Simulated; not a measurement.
**Geometry relaxation of TaN (part 1 of 2)**

The run: geometry relaxation of TaN (P6₃/mmc, 4 atoms in the cell). Method and program: DFT PBEsol, scalar-relativistic, plane waves, PAW, no spin polarisation.

The structure was made by swapping elements on the sites of another compound; it need not be a known phase. It belongs to a series of runs on one base structure; here: Hf -> Ta on all its sites, cell and atoms relaxed.

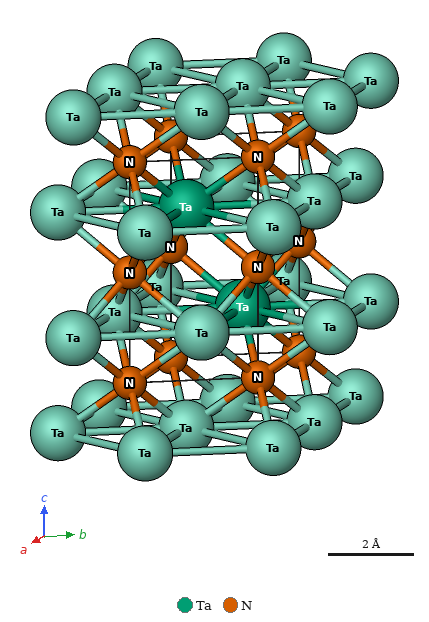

*The starting structure (ball-and-stick view of the cell of the calculation, seen slightly off an axis; neighbours outside the cell are drawn fainter). An atom can appear more than once, as a periodic image.*

## Key numbers

- outcome: converged
- space group (tolerance 0.01 Å): P6₃/mmc (194)
- electrons treated: 36
- free energy: −20374.9396 eV
- Fermi energy: 21.481 eV
- gap on the k-point mesh: none (metallic)
- pressure: −0.08 GPa
- final volume: 41.78 Å³
- largest force (length of the vector) at the end: under 0.001 eV/Å
- final cell: a = 2.944 Å, b = 2.944 Å, c = 5.565 Å, α = 90.00°, β = 90.00°, γ = 120.00°
- hardware: 1 thread of Intel Xeon @ 2.90GHz (Ice Lake), 192 GiB of memory available, shared host
- wall time: 7 s
- peak memory: 0.37 GiB

## Remarks

Spin–orbit coupling is left out, which matters for Ta.

## Input
```yaml
crystal:
  lattice:
    - [3.085369113, 0.0, 0.0]
    - [-1.5426845565, 2.6720080319, 0.0]
    - [0.0, 0.0, 5.317961552]
  atoms:
    - { symbol: Ta, position: [0.6666666667, 0.3333333333, 0.75] }
    - { symbol: Ta, position: [0.3333333333, 0.6666666667, 0.25] }
    - { symbol: "N", position: [0.0, 0.0, 0.0] }
    - { symbol: "N", position: [0.0, 0.0, 0.5] }
basis:
  ecutwfc: 420
kpoints:
  mp_grid: { grid: [6, 6, 4] }
hamiltonian:
  xc: pbesol
scf:
  occupations: { method: gaussian, width: 0.1 }
output:
  forces: true
  stress: true
  eigenvalues: true
relax:
  adjacent_minimum: "off"
  f_tol: 0.05
  max_steps: 60
  cell: { stress_tol: 0.5 }
```

Run as:
```bash
dft run input.yaml --threads 1 --pin off --max-ram 2560MiB --backend cpu --events-out ev --progress --plain --runs-dir out
```

## Output
```
Engine: dft, x86_64-unknown-linux-gnu
Pseudopotentials: kind: paw
Pseudopotential: Ta, paw, valence charge 13, recommended cutoff 420 eV (normal), Ta.paw
Pseudopotential: N, paw, valence charge 5, recommended cutoff 420 eV (normal), N.paw
Functional definition: PBEsol
  exchange = pbesol_x
  correlation = pbesol_c
Crystal: 4 atoms, lattice volume = 43.842 Å³
Basis set: ecut = 420 eV, 845 PW (Γ), exchange–correlation on 48×48×72 points (8 copies of the dense FFT grid, shifted against one another)
Bands: 22, of which v1, the nominal top of the filled ones, is band 18 counted from 1 (17 counted from 0)
Symmetry: 24 space group operations
Space group: P63/mmc (ITA 194), of the structure as read, at distance tolerance 3.5e-5 Å
k-points: 21 of 144
Non-local potential: Ta, projectors of the file, l = 0: 3, l = 1: 2, l = 2: 2, l = 3: 1
Non-local potential: N, projectors of the file, l = 0: 2, l = 1: 2, l = 2: 1
PAW form: soft (Blöchl's): semilocal exchange-correlation on the pseudo side does not see the compensation charge
PAW frozen core: Ta, regenerated for the run's functional, and the local potential with it (the file was generated under x = pbe(κ = 0.804, μ = 0.2195149727645171), c = pbe(β = 0.06672455060314922))
PAW frozen core: N, regenerated for the run's functional, and the local potential with it (the file was generated under x = pbe(κ = 0.804, μ = 0.2195149727645171), c = pbe(β = 0.06672455060314922))
PAW one-centre angular grid: Ta, 590 points (default); XC on 64 Gauss nodes
PAW one-centre angular grid: N, 110 points (default); XC on 64 Gauss nodes
Initial density: superposition of atomic densities (neutral atoms: chi_scale 0, normalization atom), corrected by the library's trained network
Initial wavefunctions: pseudopotential atomic-orbital guess
Functional: x = pbesol(κ = 0.804, μ = 0.12345679012345678), c = pbesol(β = 0.046)
SCF iter   1: F=—  HF=-20374.567886 eV  |F-HF|=—  |Δ(HF+E_count)|=         —  Δρ=1.76e-2  dr2=1.33e-1  ethr=1.77e-3  ⟨swp⟩=5.0  Hψ=2005  notcnv=0
preconditioner: auto → Resta (q_TF=auto, 2.640 Å⁻¹)  ε∞=7.9  [insulator: Δε(μ)=0.285 eV  Ē_g=9.546 eV  σ=0.100 eV  W_gap=0.95  n_scr=22 (ndim 8)  ℏωp=25.1 eV  f_vac=0.000  D(μ)=0.18/eV (n_scr^D=0)  ε∞_Penn≈7.9]
SCF iter   2: F=—  HF=-20374.536790 eV  |F-HF|=—  |Δ(HF+E_count)|=   3.11e-2  Δρ=6.18e-3  dr2=1.33e-2  ethr=3.69e-4  ⟨swp⟩=2.4  Hψ=808  notcnv=0
SCF iter   3: F=—  HF=-20374.533718 eV  |F-HF|=—  |Δ(HF+E_count)|=   3.07e-3  Δρ=3.24e-3  dr2=4.27e-3  ethr=3.68e-5  ⟨swp⟩=1.5  Hψ=520  notcnv=0
SCF iter   4: F=—  HF=-20374.532312 eV  |F-HF|=—  |Δ(HF+E_count)|=   1.41e-3  Δρ=3.69e-4  dr2=2.83e-5  ethr=1.19e-5  ⟨swp⟩=2.0  Hψ=672  notcnv=0
SCF iter   5: F=—  HF=-20374.532343 eV  |F-HF|=—  |Δ(HF+E_count)|=   3.05e-5  Δρ=4.23e-5  dr2=4.64e-7  ethr=7.85e-8  ⟨swp⟩=2.8  Hψ=874  notcnv=0
SCF iter   6: F=-20374.532343 eV  HF=-20374.532343 eV  |F-HF|=3.60e-10  |Δ(HF+E_count)|=   5.46e-8  Δρ=5.88e-6  dr2=6.52e-9  ethr=2.78e-10  ⟨swp⟩=6.4  Hψ=1954  notcnv=0
SCF 1 converged in 6 iterations: F = -20374.532343 eV  dr2 = 6.52e-9
  greatest PAW one-centre occupation: 1.000 electrons in one spin orbital (limit 2), on the Ta atom at site 1 (counted from 0), in its partial waves of l = 0
relax step   1: F+E_penalty+E_count = -20374.53234281 eV  Δ(F+E_penalty+E_count) = +0.000e0 eV  max|allowed force component| = 7.401e-17 eV/Å  Δτ_max = 0.0000 Å  P = -16.080 GPa  Ω = 43.842 Å³  (6 SCF iters, dr2 threshold 1.00e-7 eV, accepted)
Crystal: 4 atoms, lattice volume = 41.247 Å³
Basis set: ecut = 420 eV, 799 PW (Γ), exchange–correlation on 48×48×72 points (8 copies of the dense FFT grid, shifted against one another)
Initial density: handed on by an earlier stage of this run
Initial wavefunctions: those handed on with the density
iter 1 solved again at ethr=2.02e-4 eV; its pass at ethr=3.10e-3 eV (dr2=7.27e-2 eV) is discarded
SCF iter   1: F=—  HF=-20374.955485 eV  |F-HF|=—  |Δ(HF+E_count)|=         —  Δρ=1.49e-2  dr2=7.23e-2  ethr=2.02e-4  ⟨swp⟩=1.0  Hψ=3172  notcnv=0
preconditioner: auto → none  [insulator: Δε(μ)=0.199 eV  Ē_g=10.202 eV  σ=0.100 eV  W_gap=0.61  n_scr=10 (ndim 8)  ℏωp=25.9 eV  f_vac=0.000  D(μ)=1.34/eV (n_scr^D=4)  ε∞_Penn≈7.4]
SCF iter   2: F=—  HF=-20374.935385 eV  |F-HF|=—  |Δ(HF+E_count)|=   2.01e-2  Δρ=5.14e-3  dr2=6.76e-3  ethr=2.01e-4  ⟨swp⟩=2.0  Hψ=655  notcnv=0
SCF iter   3: F=—  HF=-20374.934275 eV  |F-HF|=—  |Δ(HF+E_count)|=   1.11e-3  Δρ=1.67e-3  dr2=6.64e-4  ethr=1.88e-5  ⟨swp⟩=2.1  Hψ=643  notcnv=0
SCF iter   4: F=—  HF=-20374.934217 eV  |F-HF|=—  |Δ(HF+E_count)|=   5.84e-5  Δρ=3.89e-4  dr2=2.09e-5  ethr=1.85e-6  ⟨swp⟩=2.0  Hψ=660  notcnv=0
SCF iter   5: F=—  HF=-20374.934145 eV  |F-HF|=—  |Δ(HF+E_count)|=   7.21e-5  Δρ=4.01e-5  dr2=2.17e-7  ethr=5.82e-8  ⟨swp⟩=2.1  Hψ=764  notcnv=0
SCF iter   6: F=-20374.934145 eV  HF=-20374.934145 eV  |F-HF|=6.55e-11  |Δ(HF+E_count)|=   6.34e-8  Δρ=2.76e-6  dr2=8.41e-10  ethr=6.04e-10  ⟨swp⟩=3.1  Hψ=1773  notcnv=0
SCF 2 converged in 6 iterations: F = -20374.934145 eV  dr2 = 8.41e-10
relax step   2: F+E_penalty+E_count = -20374.93414458 eV  Δ(F+E_penalty+E_count) = -4.018e-1 eV  max|allowed force component| = 6.939e-18 eV/Å  Δτ_max = 0.0000 Å  P = +4.789 GPa  Ω = 41.247 Å³  energy of the carried Pulay correction = +7.742e-3 eV  (6 SCF iters, dr2 threshold 4.00e-7 eV, accepted)
Crystal: 4 atoms, lattice volume = 41.746 Å³
Basis set: ecut = 420 eV, 811 PW (Γ), exchange–correlation on 48×48×72 points (8 copies of the dense FFT grid, shifted against one another)
iter 1 solved again at ethr=3.75e-6 eV; its pass at ethr=3.10e-3 eV (dr2=1.35e-3 eV) is discarded
SCF iter   1: F=—  HF=-20374.940804 eV  |F-HF|=—  |Δ(HF+E_count)|=         —  Δρ=1.76e-3  dr2=1.15e-3  ethr=3.75e-6  ⟨swp⟩=2.0  Hψ=2655  notcnv=0
preconditioner: auto → none  [insulator: Δε(μ)=0.188 eV  Ē_g=10.064 eV  σ=0.100 eV  W_gap=0.61  n_scr=10 (ndim 8)  ℏωp=25.7 eV  f_vac=0.000  D(μ)=1.34/eV (n_scr^D=4)  ε∞_Penn≈7.5]
SCF iter   2: F=—  HF=-20374.940520 eV  |F-HF|=—  |Δ(HF+E_count)|=   2.84e-4  Δρ=3.29e-4  dr2=3.26e-5  ethr=3.19e-6  ⟨swp⟩=2.0  Hψ=665  notcnv=0
SCF iter   3: F=—  HF=-20374.940419 eV  |F-HF|=—  |Δ(HF+E_count)|=   1.01e-4  Δρ=1.30e-4  dr2=3.17e-6  ethr=9.06e-8  ⟨swp⟩=2.1  Hψ=660  notcnv=0
SCF iter   4: F=—  HF=-20374.940423 eV  |F-HF|=—  |Δ(HF+E_count)|=   3.48e-6  Δρ=4.62e-5  dr2=4.55e-7  ethr=8.79e-9  ⟨swp⟩=2.1  Hψ=692  notcnv=0
iter 5 did not close the SCF: its close was put off for the readings that it lacked (scf_convergence_deferred on its scf_iter line)
SCF iter   5: F=-20374.940423 eV  HF=-20374.940423 eV  |F-HF|=9.19e-9  |Δ(HF+E_count)|=   4.08e-7  Δρ=7.12e-6  dr2=1.06e-8  ethr=1.26e-9  ⟨swp⟩=2.9  Hψ=819  notcnv=0
SCF iter   6: F=-20374.940423 eV  HF=-20374.940423 eV  |F-HF|=3.27e-11  |Δ(HF+E_count)|=   1.09e-8  Δρ=5.42e-7  dr2=6.59e-11  ethr=2.95e-11  ⟨swp⟩=1.4  Hψ=1390  notcnv=0
SCF 3 converged in 6 iterations: F = -20374.940423 eV  dr2 = 6.59e-11
relax step   3: F+E_penalty+E_count = -20374.94042327 eV  Δ(F+E_penalty+E_count) = -6.279e-3 eV  max|allowed force component| = 1.330e-17 eV/Å  Δτ_max = 0.0000 Å  P = +0.256 GPa  Ω = 41.746 Å³  energy of the carried Pulay correction = +6.128e-3 eV  (6 SCF iters, dr2 threshold 4.00e-7 eV, accepted)
Crystal: 4 atoms, lattice volume = 41.778 Å³
iter 1 solved again at ethr=1.09e-7 eV; its pass at ethr=3.10e-3 eV (dr2=3.93e-5 eV) is discarded
SCF iter   1: F=—  HF=-20374.940691 eV  |F-HF|=—  |Δ(HF+E_count)|=         —  Δρ=3.57e-4  dr2=4.35e-5  ethr=1.09e-7  ⟨swp⟩=3.1  Hψ=2741  notcnv=0
preconditioner: auto → none  [insulator: Δε(μ)=0.210 eV  Ē_g=10.060 eV  σ=0.100 eV  W_gap=0.65  n_scr=10 (ndim 8)  ℏωp=25.7 eV  f_vac=0.000  D(μ)=1.33/eV (n_scr^D=4)  ε∞_Penn≈7.5]
SCF iter   2: F=—  HF=-20374.940571 eV  |F-HF|=—  |Δ(HF+E_count)|=   1.20e-4  Δρ=1.45e-4  dr2=4.39e-6  ethr=1.09e-7  ⟨swp⟩=2.0  Hψ=628  notcnv=0
SCF iter   3: F=—  HF=-20374.940570 eV  |F-HF|=—  |Δ(HF+E_count)|=   7.12e-7  Δρ=4.18e-5  dr2=4.11e-7  ethr=1.22e-8  ⟨swp⟩=2.0  Hψ=653  notcnv=0
iter 4 did not close the SCF: its close was put off for the readings that it lacked (scf_convergence_deferred on its scf_iter line)
SCF iter   4: F=-20374.940570 eV  HF=-20374.940570 eV  |F-HF|=3.71e-9  |Δ(HF+E_count)|=   3.71e-8  Δρ=1.06e-5  dr2=1.38e-8  ethr=1.14e-9  ⟨swp⟩=2.0  Hψ=655  notcnv=0
iter 5 did not close the SCF: its close was put off for the readings that it lacked (scf_convergence_deferred on its scf_iter line)
SCF iter   5: F=-20374.940570 eV  HF=-20374.940570 eV  |F-HF|=3.27e-11  |Δ(HF+E_count)|=   5.56e-9  Δρ=9.71e-7  dr2=1.62e-10  ethr=3.83e-11  ⟨swp⟩=2.0  Hψ=763  notcnv=0
SCF iter   6: F=-20374.940570 eV  HF=-20374.940570 eV  |F-HF|=0.00e0  |Δ(HF+E_count)|=  4.73e-11  Δρ=1.04e-7  dr2=1.87e-12  ethr=1.00e-12  ⟨swp⟩=1.0  Hψ=1089  notcnv=0
SCF 4 converged in 6 iterations: F = -20374.940570 eV  dr2 = 1.87e-12
relax step   4: F+E_penalty+E_count = -20374.94057022 eV  Δ(F+E_penalty+E_count) = -1.470e-4 eV  max|allowed force component| = 8.674e-18 eV/Å  Δτ_max = 0.0000 Å  P = +0.012 GPa  Ω = 41.778 Å³  energy of the carried Pulay correction = +6.014e-3 eV  (6 SCF iters, dr2 threshold 4.00e-7 eV, accepted)
Basis set: ecut = 420 eV, 811 PW (Γ), exchange–correlation on 40×40×80 points (8 copies of the dense FFT grid, shifted against one another)
Initial wavefunctions: pseudopotential atomic-orbital guess (no wavefunctions were taken with the density)
iter 1 solved again at ethr=4.67e-8 eV; its pass at ethr=3.10e-3 eV (dr2=1.68e-5 eV) is discarded
SCF iter   1: F=—  HF=-20374.939525 eV  |F-HF|=—  |Δ(HF+E_count)|=         —  Δρ=4.42e-4  dr2=6.17e-6  ethr=4.67e-8  ⟨swp⟩=3.1  Hψ=3408  notcnv=0
preconditioner: auto → none  [insulator: Δε(μ)=0.210 eV  Ē_g=10.061 eV  σ=0.100 eV  W_gap=0.65  n_scr=10 (ndim 8)  ℏωp=25.7 eV  f_vac=0.000  D(μ)=1.33/eV (n_scr^D=4)  ε∞_Penn≈7.5]
SCF iter   2: F=—  HF=-20374.939569 eV  |F-HF|=—  |Δ(HF+E_count)|=   4.39e-5  Δρ=2.20e-4  dr2=1.45e-6  ethr=1.71e-8  ⟨swp⟩=1.5  Hψ=483  notcnv=0
SCF iter   3: F=—  HF=-20374.939572 eV  |F-HF|=—  |Δ(HF+E_count)|=   3.81e-6  Δρ=2.39e-5  dr2=1.78e-7  ethr=4.03e-9  ⟨swp⟩=2.0  Hψ=640  notcnv=0
iter 4 did not close the SCF: its close was put off for the readings that it lacked (scf_convergence_deferred on its scf_iter line)
SCF iter   4: F=-20374.939572 eV  HF=-20374.939572 eV  |F-HF|=1.62e-9  |Δ(HF+E_count)|=   1.86e-8  Δρ=3.79e-6  dr2=1.29e-9  ethr=4.95e-10  ⟨swp⟩=2.0  Hψ=660  notcnv=0
iter 5 did not close the SCF: its close was put off for the readings that it lacked (scf_convergence_deferred on its scf_iter line)
SCF iter   5: F=-20374.939572 eV  HF=-20374.939572 eV  |F-HF|=2.18e-11  |Δ(HF+E_count)|=   1.85e-9  Δρ=6.20e-7  dr2=7.46e-11  ethr=3.59e-12  ⟨swp⟩=2.0  Hψ=656  notcnv=0
SCF iter   6: F=-20374.939572 eV  HF=-20374.939572 eV  |F-HF|=3.64e-12  |Δ(HF+E_count)|=  7.28e-12  Δρ=3.45e-8  dr2=2.11e-13  ethr=1.00e-12  ⟨swp⟩=2.0  Hψ=1288  notcnv=0
SCF 5 converged in 6 iterations: F = -20374.939572 eV  dr2 = 2.11e-13
relax step   5: F+E_penalty+E_count = -20374.93957245 eV  Δ(F+E_penalty+E_count) = +9.978e-4 eV  max|allowed force component| = 4.626e-18 eV/Å  Δτ_max = 0.0000 Å  P = -0.080 GPa  Ω = 41.778 Å³  stress off target by 2.08e-1 GPa  SCF on the basis re-selected at this cell (its energy is not comparable with the rows above)  (6 SCF iters)
```
